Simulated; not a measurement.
# The vacancy V_Br in ZrBrN (Pmmn) at charge −1

Wanted: the geometry of V_Br at charge −1 in ZrBrN (Pmmn), and the states that it brings. We take a cell of 36 host atoms with 1 Br taken out.

Method: plane-wave PAW DFT, PBEsol; relaxation and single points of a defect supercell at fixed charge in a uniform background.

**1. The structure**

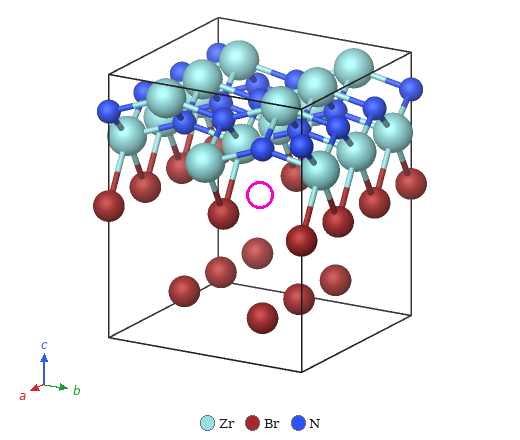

The cell as given, slightly off an axis (zirconium light teal, bromine red, nitrogen blue). A ring marks the centre wherever it is empty. Bonds to atoms that aren't drawn are left out. Some periodic images of atoms are drawn too.

The cell holds 35 atoms: 12 Zr, 11 Br and 12 N. Cell: a = 10.759 Å, b = 8.954 Å, c = 9.015 Å, α = 90.0°, β = 90.0°, γ = 66.4°. It derives from ZrBrN (space group Pmmn). Nearest the centre at fractional (0.500, 0.500, 0.673): Zr15 at 2.74 Å, Zr26 at 2.74 Å, N21 at 3.24 Å, Br6 at 3.59 Å, Br29 at 3.59 Å, N22 at 3.81 Å, N12 at 3.81 Å, N23 at 3.81 Å. The cell carries charge −1.

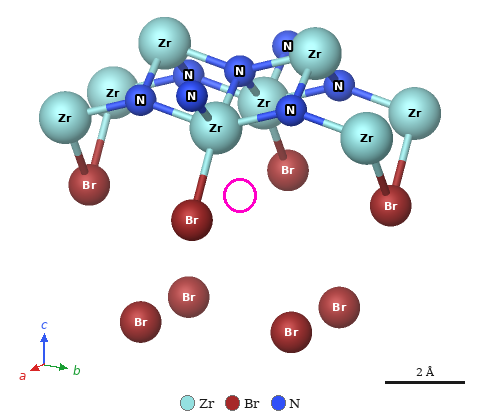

The atoms within 5 Å of the centre. A ring marks the centre wherever it is empty. Bonds to atoms that aren't drawn are left out.

Structure file:

```xyz
35
Lattice="10.7593 0.0000 0.0000 3.5864 8.2048 0.0000 0.0000 0.0000 9.0151" Properties=species:S:1:pos:R:3 pbc="T T T"
Zr    3.5864    6.1536    0.8746
Zr    3.5864    2.0512    0.8746
Zr    1.7932    4.1024    8.1405
Zr    1.7932    0.0000    8.1405
Br    0.0000    0.0000    6.0630
Br    3.5864    4.1024    6.0630
Br    1.7932    2.0512    2.9522
Br    5.3796    6.1536    2.9522
N     0.0000    0.0000    0.2830
N     3.5864    4.1024    0.2830
N     1.7932    2.0512    8.7321
N     5.3796    6.1536    8.7321
Zr    7.1729    6.1536    0.8746
Zr    7.1729    2.0512    0.8746
Zr    5.3796    4.1024    8.1405
Zr    5.3796    0.0000    8.1405
Br    3.5864    0.0000    6.0630
Br    5.3796    2.0512    2.9522
Br    8.9661    6.1536    2.9522
N     3.5864    0.0000    0.2830
N     7.1729    4.1024    0.2830
N     5.3796    2.0512    8.7321
N     8.9661    6.1536    8.7321
Zr   10.7593    6.1536    0.8746
Zr   10.7593    2.0512    0.8746
Zr    8.9661    4.1024    8.1405
Zr    8.9661    0.0000    8.1405
Br    7.1729    0.0000    6.0630
Br   10.7593    4.1024    6.0630
Br    8.9661    2.0512    2.9522
Br   12.5525    6.1536    2.9522
N     7.1729    0.0000    0.2830
N    10.7593    4.1024    0.2830
N     8.9661    2.0512    8.7321
N    12.5525    6.1536    8.7321
```

Screening for the image-charge correction: ε∞ = (6.82, 6.01, 3.89), ε0 = (25.61, 16.29, 4.58), computed on the host (DFPT, PBEsol).

The cell's shortest repeat is 9.0 Å.

**2. Relaxing the atoms, PBEsol**

Random displacements of about 0.05 Å break the site symmetry at the start, so that the relaxation can reach a distorted minimum if there is one. Forces are taken at one point at (¼, ¼, ¼). The cell holds 1 electron more than the neutral one, with a uniform background that keeps it neutral on the whole.

qm1.relax/input.yaml reads:

```yaml
crystal:
  lattice:
    - [3.58642597, 0.0, 0.0]
    - [3.58642597, 8.20477365, 0.0]
    - [0.0, 0.0, 9.01511739]
  atoms:
    - { symbol: Zr, position: [0.25, 0.75, 0.09702] }
    - { symbol: Zr, position: [0.75, 0.25, 0.09702] }
    - { symbol: Zr, position: [0.0, 0.5, 0.90298] }
    - { symbol: Zr, position: [0.5, 0.0, 0.90298] }
    - { symbol: Br, position: [0.0, 0.0, 0.672533] }
    - { symbol: Br, position: [0.5, 0.5, 0.672533] }
    - { symbol: Br, position: [0.25, 0.25, 0.327467] }
    - { symbol: Br, position: [0.75, 0.75, 0.327467] }
    - { symbol: "N", position: [0.0, 0.0, 0.031397] }
    - { symbol: "N", position: [0.5, 0.5, 0.031397] }
    - { symbol: "N", position: [0.25, 0.25, 0.968603] }
    - { symbol: "N", position: [0.75, 0.75, 0.968603] }
  supercell: [3, 1, 1]
  defects: [{ vacancy: 17 }]
total_charge: -1
basis:
  ecutwfc: 420
  xc_grid: 2
hamiltonian:
  xc: pbesol
kpoints:
  mp_grid: { grid: [1, 1, 1], shift: [0.25, 0.25, 0.25] }
scf:
  occupations: { method: fixed }
  max_iter: 80
output:
  forces: true
  charged_corrections:
    epsilon: [6.82, 6.01, 3.89]
    static_epsilon: [25.61, 16.29, 4.58]
    defect_position: [0.5, 0.5, 0.672533]
relax:
  f_tol: 0.02
  max_steps: 60
  random_displacement: { amplitude: 0.05, seed: 1098 }
checkpoint:
  write: "../qm1.relax.run"
  compress: false
  write_wavefunctions: true
  write_every: 100000
```

Launch:

```bash
$ dft run input.yaml --threads 8 --pin off --max-ram 17899MiB --backend cpu --events-out ev --progress --plain --runs-dir out
```

Numbers of over 12 decimals in the logs are rounded to 6 here.

The log of the run:

```text
[... repeated set-up lines and file paths are left out, and long positions are rounded to six places ...]
Engine: dft, aarch64-unknown-linux-gnu
Pseudopotentials: kind: paw
Pseudopotential: Zr, paw, valence charge 12, recommended cutoff 420 eV (normal), Zr.paw
Pseudopotential: Br, paw, valence charge 7, recommended cutoff 420 eV (normal), Br.paw
Pseudopotential: N, paw, valence charge 5, recommended cutoff 420 eV (normal), N.paw
Functional definition: PBEsol
  exchange = pbesol_x
  correlation = pbesol_c
Crystal: 35 atoms, lattice volume = 795.831 Å³
Basis set: ecut = 420 eV, 15533 PW (Γ), exchange–correlation on 144×120×128 points (8 copies of the dense FFT grid, shifted against one another)
Bands: 176, of which v1, the nominal top of the filled ones, is band 141 counted from 1 (140 counted from 0)
Symmetry: 1 space group operations
k-points: 1
Non-local potential: Zr, projectors of the file, l = 0: 3, l = 1: 2, l = 2: 2, l = 3: 2
Non-local potential: Br, projectors of the file, l = 0: 2, l = 1: 2, l = 2: 2
Non-local potential: N, projectors of the file, l = 0: 2, l = 1: 2, l = 2: 1
PAW form: soft (Blöchl's): semilocal exchange-correlation on the pseudo side does not see the compensation charge
PAW frozen core: Zr, regenerated for the run's functional, and the local potential with it (the file was generated under x = pbe(κ = 0.804, μ = 0.219515), c = pbe(β = 0.066725))
PAW frozen core: Br, regenerated for the run's functional, and the local potential with it (the file was generated under x = pbe(κ = 0.804, μ = 0.219515), c = pbe(β = 0.066725))
PAW frozen core: N, regenerated for the run's functional, and the local potential with it (the file was generated under x = pbe(κ = 0.804, μ = 0.219515), c = pbe(β = 0.066725))
PAW one-centre angular grid: Zr, 590 points (default); XC on 64 Gauss nodes
PAW one-centre angular grid: Br, 110 points (default); XC on 64 Gauss nodes
PAW one-centre angular grid: N, 110 points (default); XC on 64 Gauss nodes
Initial density: superposition of atomic densities (neutral atoms scaled as one to the charged cell's electrons: chi_scale 0, normalization atom), corrected by the library's trained network
Initial wavefunctions: pseudopotential atomic-orbital guess
Functional: x = pbesol(κ = 0.804, μ = 0.123457), c = pbesol(β = 0.046)
SCF iter   1: F=—  HF=-84236.895832 eV  |F-HF|=—  |Δ(HF+E_count)|=         —  Δρ=1.65e-2  dr2=6.96e0  ethr=1.77e-3  ⟨swp⟩=5.0  Hψ=638  notcnv=0  defer=31
preconditioner: auto → Resta (q_TF=auto, 2.295 Å⁻¹)  ε∞=5.1  [insulator: Δε(μ)=0.675 eV  Ē_g=8.871 eV  n_scr=158 (ndim 8)  ℏωp=18.0 eV  f_vac=0.132  ε∞_Penn≈5.1]
SCF iter   2: F=—  HF=-84235.771956 eV  |F-HF|=—  |Δ(HF+E_count)|=    1.12e0  Δρ=6.56e-3  dr2=7.56e-1  ethr=1.77e-3  ⟨swp⟩=2.0  Hψ=262  notcnv=0  defer=30
SCF iter   3: F=—  HF=-84235.682909 eV  |F-HF|=—  |Δ(HF+E_count)|=   8.90e-2  Δρ=4.96e-3  dr2=5.69e-1  ethr=2.68e-4  ⟨swp⟩=2.0  Hψ=260  notcnv=0  defer=33
SCF iter   4: F=—  HF=-84235.699500 eV  |F-HF|=—  |Δ(HF+E_count)|=   1.66e-2  Δρ=4.06e-3  dr2=7.38e-1  ethr=2.02e-4  ⟨swp⟩=3.0  Hψ=222  notcnv=0  defer=33
SCF iter   5: F=—  HF=-84235.650219 eV  |F-HF|=—  |Δ(HF+E_count)|=   4.93e-2  Δρ=1.69e-3  dr2=5.45e-2  ethr=2.02e-4  ⟨swp⟩=2.0  Hψ=153  notcnv=0  defer=33
SCF iter   6: F=—  HF=-84235.652237 eV  |F-HF|=—  |Δ(HF+E_count)|=   2.02e-3  Δρ=1.05e-3  dr2=4.93e-2  ethr=1.93e-5  ⟨swp⟩=2.0  Hψ=191  notcnv=0  defer=33
SCF iter   7: F=—  HF=-84235.652188 eV  |F-HF|=—  |Δ(HF+E_count)|=   4.85e-5  Δρ=6.08e-4  dr2=1.73e-2  ethr=1.75e-5  ⟨swp⟩=2.0  Hψ=152  notcnv=0  defer=32
SCF iter   8: F=—  HF=-84235.652275 eV  |F-HF|=—  |Δ(HF+E_count)|=   8.71e-5  Δρ=4.25e-4  dr2=7.18e-3  ethr=6.14e-6  ⟨swp⟩=2.0  Hψ=221  notcnv=0  defer=29
SCF iter   9: F=—  HF=-84235.653120 eV  |F-HF|=—  |Δ(HF+E_count)|=   8.45e-4  Δρ=4.32e-4  dr2=7.46e-3  ethr=2.55e-6  ⟨swp⟩=2.0  Hψ=151  notcnv=0  defer=26
SCF iter  10: F=—  HF=-84235.652967 eV  |F-HF|=—  |Δ(HF+E_count)|=   1.53e-4  Δρ=5.52e-5  dr2=4.47e-5  ethr=2.55e-6  ⟨swp⟩=2.0  Hψ=151  notcnv=0  defer=26
SCF iter  11: F=—  HF=-84235.653005 eV  |F-HF|=—  |Δ(HF+E_count)|=   3.77e-5  Δρ=2.69e-5  dr2=2.28e-5  ethr=1.58e-8  ⟨swp⟩=3.0  Hψ=233  notcnv=0  defer=26
SCF iter  12: F=-84235.653011 eV  HF=-84235.653014 eV  |F-HF|=3.08e-6  |Δ(HF+E_count)|=   8.66e-6  Δρ=1.64e-5  dr2=7.13e-6  ethr=3.55e-9  ⟨swp⟩=3.0  Hψ=606  notcnv=0
SCF 1 converged in 12 iterations: F = -84235.653011 eV  dr2 = 7.13e-6
  greatest PAW one-centre occupation: 0.996 electrons in one spin orbital (limit 2), on the Zr atom at site 14 (counted from 0), in its partial waves of l = 0
relax step   1: F+E_penalty+E_count = -84235.65301050 eV  Δ(F+E_penalty+E_count) = +0.000e0 eV  max|allowed force component| = 1.134e0 eV/Å  Δτ_max = 0.0000 Å  (12 SCF iters, dr2 threshold 1.00e-5 eV, accepted)
[... the SCF cycles and remarks between the steps are left out from here to the last step ...]
relax step   2: F+E_penalty+E_count = -84236.15309365 eV  Δ(F+E_penalty+E_count) = -5.001e-1 eV  max|allowed force component| = 1.042e0 eV/Å  Δτ_max = 0.1570 Å  (9 SCF iters, dr2 threshold 8.04e-5 eV, accepted)
relax step   3: F+E_penalty+E_count = -84236.40928891 eV  Δ(F+E_penalty+E_count) = -2.562e-1 eV  max|allowed force component| = 3.590e-1 eV/Å  Δτ_max = 0.1122 Å  (8 SCF iters, dr2 threshold 6.79e-5 eV, accepted)
relax step   4: F+E_penalty+E_count = -84236.42154391 eV  Δ(F+E_penalty+E_count) = -1.225e-2 eV  max|allowed force component| = 4.067e-1 eV/Å  Δτ_max = 0.0695 Å  (8 SCF iters, dr2 threshold 1.53e-5 eV, accepted)
relax step   5: F+E_penalty+E_count = -84236.45911762 eV  Δ(F+E_penalty+E_count) = -3.757e-2 eV  max|allowed force component| = 2.810e-1 eV/Å  Δτ_max = 0.0713 Å  (8 SCF iters, dr2 threshold 1.96e-5 eV, accepted)
relax step   6: F+E_penalty+E_count = -84236.47197926 eV  Δ(F+E_penalty+E_count) = -1.286e-2 eV  max|allowed force component| = 1.360e-1 eV/Å  Δτ_max = 0.0283 Å  (6 SCF iters, dr2 threshold 3.77e-5 eV, accepted)
relax step   7: F+E_penalty+E_count = -84236.47574455 eV  Δ(F+E_penalty+E_count) = -3.765e-3 eV  max|allowed force component| = 5.171e-2 eV/Å  Δτ_max = 0.0175 Å  (6 SCF iters, dr2 threshold 4.33e-6 eV, accepted)
relax step   8: F+E_penalty+E_count = -84236.47650720 eV  Δ(F+E_penalty+E_count) = -7.627e-4 eV  max|allowed force component| = 2.851e-2 eV/Å  Δτ_max = 0.0050 Å  (6 SCF iters, accepted)
SCF iter   1: F=—  HF=-84236.476590 eV  |F-HF|=—  |Δ(HF+E_count)|=         —  Δρ=3.85e-4  dr2=1.22e-3  ethr=4.72e-6  ⟨swp⟩=5.0  Hψ=335  notcnv=0  defer=33
SCF iter   2: F=—  HF=-84236.476310 eV  |F-HF|=—  |Δ(HF+E_count)|=   2.80e-4  Δρ=2.01e-4  dr2=2.92e-4  ethr=4.31e-7  ⟨swp⟩=2.0  Hψ=255  notcnv=0  defer=33
SCF iter   3: F=—  HF=-84236.476222 eV  |F-HF|=—  |Δ(HF+E_count)|=   8.79e-5  Δρ=5.64e-5  dr2=3.71e-5  ethr=1.03e-7  ⟨swp⟩=2.0  Hψ=229  notcnv=0  defer=29
SCF iter   4: F=—  HF=-84236.476821 eV  |F-HF|=—  |Δ(HF+E_count)|=   5.99e-4  Δρ=2.44e-5  dr2=6.80e-6  ethr=1.31e-8  ⟨swp⟩=2.0  Hψ=229  notcnv=0  defer=29
SCF iter   5: F=—  HF=-84236.476821 eV  |F-HF|=—  |Δ(HF+E_count)|=   7.05e-8  Δρ=8.75e-6  dr2=1.14e-6  ethr=2.41e-9  ⟨swp⟩=2.0  Hψ=229  notcnv=0  defer=29
SCF iter   6: F=—  HF=-84236.476822 eV  |F-HF|=—  |Δ(HF+E_count)|=   3.39e-7  Δρ=3.16e-6  dr2=2.27e-7  ethr=4.03e-10  ⟨swp⟩=2.0  Hψ=229  notcnv=0  defer=29
SCF iter   7: F=-84236.476822 eV  HF=-84236.476822 eV  |F-HF|=1.26e-8  |Δ(HF+E_count)|=   1.75e-7  Δρ=1.61e-6  dr2=7.62e-8  ethr=3.55e-11  ⟨swp⟩=5.0  Hψ=617  notcnv=0
SCF 9 converged in 7 iterations: F = -84236.476822 eV  dr2 = 7.62e-8
relax step   9: F+E_penalty+E_count = -84236.47682200 eV  Δ(F+E_penalty+E_count) = -3.148e-4 eV  max|allowed force component| = 1.109e-2 eV/Å  Δτ_max = 0.0110 Å  (7 SCF iters, accepted)
NSCF: frozen V_eff on 1 k-points
the band table was solved once a step of the walk had ended and its energy, with any forces and stress, was formed, with the checks that follow a solve (866 applications of the Hamiltonian). They found nothing against the state; [...]
SCF converged after 7 iterations
Free energy (F): -84236.476822 eV
Harris-Foulkes:  -84236.476822 eV  (|F-HF|=1.26e-8)
Internal energy: -84236.476822 eV  (E = F + TS)
E sigma→0 (E₀):  -84236.476822 eV
Fermi energy:    7.876355 eV
--- Per-component energies (eV) ---
  E_band       = -2357.026189
  E_kinetic    = 7088.094916
  E_local      = -30993.973099  (includes V_loc(G=0)·N_el)
  E_nonlocal   = 2282.270878
  E_hartree    = 12485.028080
  E_xc         = -5546.938527
  E_vxc        = -4377.428981  (∫ρ·V_xc dr)
  E_paw        = -60494.601634  (= ΣΔE_a)
  E_vpaw       = -1326.040350  (= ΣTr[D̂ρ^β])
  E_aug_tail   = 0.001389  (compensation charges beyond the density's cutoff)
  E_ewald      = -9059.699631
  E_core_change = 3.340805  (= ΣΔE_core)
  E_smearing   = -0.000000  (= −TS)
  E_closure    = -0.000000  (closes the sum)
  E_deformation_potential = -13.242481  (in the stress; not in F)
  Σ components = -84236.476822   (vs F -84236.476822, Δ=0.00e0)
--- Forces (eV/Å), atoms counted from 1 ---
  atom   1  Zr     0.00632431    -0.00319623     0.00028083
  atom   2  Zr     0.00294582     0.00008828     0.00028580
  atom   3  Zr    -0.00129832     0.00275923     0.00336887
  atom   4  Zr     0.00706649    -0.00470675    -0.00222804
  atom   5  Br    -0.00034044     0.00005595     0.00002658
  atom   6  Br    -0.00073154    -0.00155177    -0.00160262
  atom   7  Br    -0.00347343    -0.00071738    -0.00009664
  atom   8  Br    -0.00052844    -0.00163424    -0.00154947
  atom   9  N      0.00198338     0.00300809    -0.00237964
  atom  10  N     -0.01025149    -0.00589753    -0.00040719
  atom  11  N     -0.00918122    -0.00028666    -0.00338762
  atom  12  N      0.00263068    -0.00305415     0.00358225
  atom  13  Zr    -0.00212461     0.00205677    -0.00146038
  atom  14  Zr     0.00065616    -0.00292653    -0.00057913
  atom  15  Zr    -0.00719243     0.00444288     0.00589476
  atom  16  Zr    -0.00049104     0.00199493     0.00636122
  atom  17  Br     0.00017049    -0.00002960    -0.00182235
  atom  18  Br    -0.00285875     0.00075084     0.00266351
  atom  19  Br     0.00204591    -0.00026541     0.00322618
  atom  20  N      0.00337341     0.00141701     0.00010093
  atom  21  N     -0.00059127     0.00044721     0.00272869
  atom  22  N      0.01079255     0.00038290    -0.00686445
  atom  23  N     -0.00931309     0.00085878    -0.00623479
  atom  24  Zr    -0.00042329    -0.00095819     0.00087208
  atom  25  Zr    -0.00740954     0.00218473     0.00259339
  atom  26  Zr     0.00509172    -0.00392048     0.00455802
  atom  27  Zr    -0.00594011     0.00130843    -0.00387630
  atom  28  Br    -0.00102853    -0.00089984    -0.00102376
  atom  29  Br     0.00138868     0.00175616    -0.00263496
  atom  30  Br     0.00059324     0.00212120    -0.00117468
  atom  31  Br     0.00223420     0.00139420     0.00014285
  atom  32  N     -0.00434384    -0.00284039     0.00221718
  atom  33  N      0.01108825     0.00298677    -0.00246280
  atom  34  N     -0.00012142     0.00080327     0.00483564
  atom  35  N      0.00927303     0.00205826    -0.00363606
  max |Σ_I F_I| component: 3.18e-4 eV/Å
--- Charged-cell corrections in eV (Makov–Payne, q = -1.000 e, ε = [25.610, 16.290, 4.580]) ---
  F (periodic)     = -84236.476822  (uncorrected; the corrections below are reported, never added to it)
  E_corr1          = +0.141946  (monopole, q²α_M/2ε̄L, of the cell on which ε is isotropic)
  F Makov-Payne    = -84236.334876  (F + E_corr1; no measured alignment; for a localised charge, not one spread in a band: unchecked)
  no potential alignment in this run, which stands beside a crystal: run the host's input off dft write-host-input, and read the two finished runs by dft place-levels (neither reads a slab, a wire or a sheet, whose cell leaves a vacuum)
--- Band table (eV) ---
  k-point 0: bands = ["-42.2094", "-42.0939", "-42.0700", "-42.0504", [... 168 left out ...] "10.6301", "10.6639", "10.7554", "10.8110"]
--- Relaxed structure (9 steps of the walk, 9 accepted, 0 SCFs on fresh bases) ---
  F+E_penalty+E_count = -84236.47682200 eV   max|allowed force component| = 1.109e-2 eV/Å
  atoms:
    - { symbol: Zr, position: [0.082013, 0.753670, 0.096036] }
    - { symbol: Zr, position: [0.251040, 0.242978, 0.095158] }
    - { symbol: Zr, position: [0.000320, 0.500400, 0.913324] }
    - { symbol: Zr, position: [0.165791, -0.001067, 0.905977] }
    - { symbol: Br, position: [0.000689, 0.000251, 0.672501] }
    - { symbol: Br, position: [0.174289, 0.496717, 0.674136] }
    - { symbol: Br, position: [0.085909, 0.242741, 0.329376] }
    - { symbol: Br, position: [0.256378, 0.742612, 0.322796] }
    - { symbol: N, position: [0.000397, 0.000347, 0.035804] }
    - { symbol: N, position: [0.165018, 0.498700, 0.041693] }
    - { symbol: N, position: [0.083390, 0.249373, 0.967048] }
    - { symbol: N, position: [0.246424, 0.749194, 0.963725] }
    - { symbol: Zr, position: [0.418001, 0.746482, 0.084733] }
    - { symbol: Zr, position: [0.582798, 0.254225, 0.084727] }
    - { symbol: Zr, position: [0.321223, 0.498421, 0.912579] }
    - { symbol: Zr, position: [0.500123, 0.000477, 0.905102] }
    - { symbol: Br, position: [0.338756, -0.014766, 0.672443] }
    - { symbol: Br, position: [0.419175, 0.252766, 0.322227] }
    - { symbol: Br, position: [0.580970, 0.747803, 0.322252] }
    - { symbol: N, position: [0.333828, -0.004242, 0.030920] }
    - { symbol: N, position: [0.500516, 0.500315, 0.007263] }
    - { symbol: N, position: [0.413305, 0.248782, 0.966337] }
    - { symbol: N, position: [0.586896, 0.752132, 0.965953] }
    - { symbol: Zr, position: [0.749458, 0.757913, 0.095011] }
    - { symbol: Zr, position: [0.918693, 0.246948, 0.095778] }
    - { symbol: Zr, position: [0.679481, 0.502178, 0.912170] }
    - { symbol: Zr, position: [0.834596, 0.001683, 0.905878] }
    - { symbol: Br, position: [0.662217, 0.016498, 0.672483] }
    - { symbol: Br, position: [0.827599, 0.504422, 0.674135] }
    - { symbol: Br, position: [0.744228, 0.256488, 0.322632] }
    - { symbol: Br, position: [0.914118, 0.757760, 0.329406] }
    - { symbol: N, position: [0.666631, 0.005102, 0.030544] }
    - { symbol: N, position: [0.835363, 0.502328, 0.041643] }
    - { symbol: N, position: [0.754299, 0.251551, 0.963495] }
    - { symbol: N, position: [0.917045, 0.751439, 0.967497] }
```

Wall time 34 s (8 threads of Arm Neoverse V1, shared host); peak memory 1.2 GiB.

(Continued in part 2 of 2.)

[Logs are printed without paths, hosts, clocks, repeated set-up lines and the standing remarks that a program may print on its own settings, such as how far it seeks lower states.]

[Hosts, paths, dates, database ids (printed as entryN), source tags and the programs' standing remarks are cut or masked in the printed files.]

[A defect's name tells the site on which it was built; relaxed atoms can leave that site.]

[For some hosts the program warned that the k-mesh of the response run may be too coarse for force constants and the static dielectric constant; such warnings are not shown here.]
